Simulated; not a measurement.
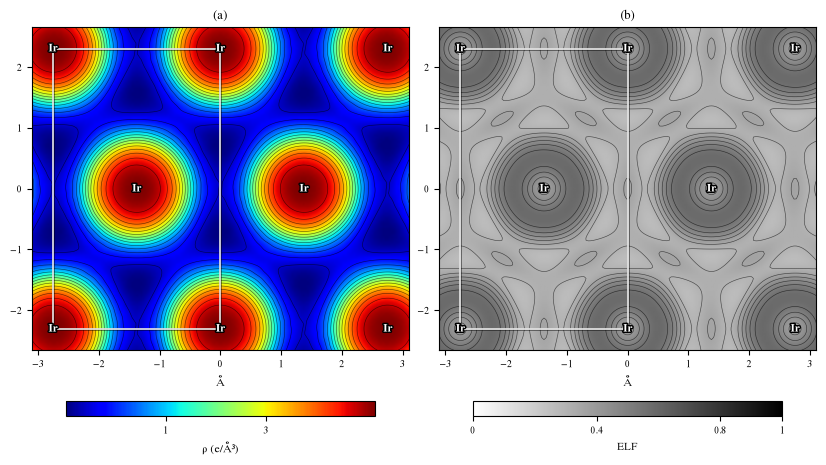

*Ir. (a) valence charge density (pseudo); (b) electron localisation function on the (101̄) plane of the conventional cell.*

Space group I4/mmm; computed pressure about 13 GPa in this cell; computed without spin polarisation; PAW files of the earlier set (soft_1).

Level of theory: DFT PBE, scalar-relativistic, plane waves, PAW.

Describe what can be read from this map.

Answer.
- The section cuts through Ir sites.
- Ir–Ir (2.69 Å): ρ at the midpoint is about 0.46 e/Å³; the ELF is about 0.35 at the midpoint.
- Ir–Ir (2.75 Å): the density is about 0.42 e/Å³ at the midpoint; the ELF is about 0.35 at the midpoint: no shared electron pair shows on this line.
- Between the atoms the lowest density in this plane is 0.33 e/Å³.
- The features right at Ir lie inside the PAW spheres, where the map follows smoothed inner orbitals and isn't to be read closely.

Does the calculation give a band gap?

Answer. It is metallic or semimetallic at this level of theory: no gap opens.

The PBE single point behind this took 4.5 s of wall time on one thread of AMD EPYC 9R45 (Zen 5), with a peak memory of 0.44 GiB. Command: `dft run input.yaml --threads 1 --pin off --max-ram 2048MiB --backend cpu --events-out ev --progress --plain --runs-dir out`. The host was shared, so the time is rough. The program was a development build.
